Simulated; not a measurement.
# How the lattice of K takes up heat

K, cubic, space group Im3̄m (No. 229); a = 5.281 Å. The phonons behind the curve were computed with PBE by linear response on a 4 × 4 × 4 mesh of wavevectors (a plane-wave cutoff of 420 eV and 16 × 16 × 16 k-points), at the computed lattice constants.

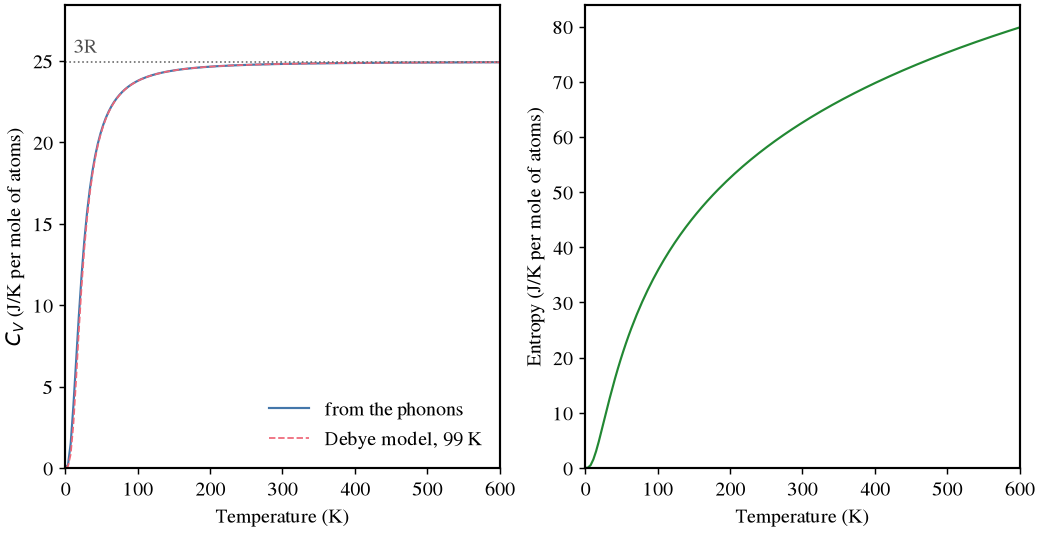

At 300 K the heat capacity is 24.8 J/K per mole of atoms, 99 % of the classical 3R = 24.9. It passes half of the classical value at 24 K. The highest phonon frequency is 77 cm⁻¹, which corresponds to 110 K: far below that temperature the stiffest modes are hardly excited. The dashed line is a Debye model with 99 K, taken from the second moment of the spectrum. It departs most near 15 K, where it is 1.2 J/K lower than the sum over the computed modes. The vibrational entropy at 300 K is 62.6 J/K per mole of atoms. The calculation is harmonic and at constant volume, so a measured heat capacity at constant pressure lies somewhat higher at high temperature.

The run (DFPT phonons, PBE, K, 1 atom, k-mesh 16×16×16, cutoff 420 eV, q-mesh 4×4×4) took 3.3 min on 4 threads of Arm Neoverse V1, shared host.
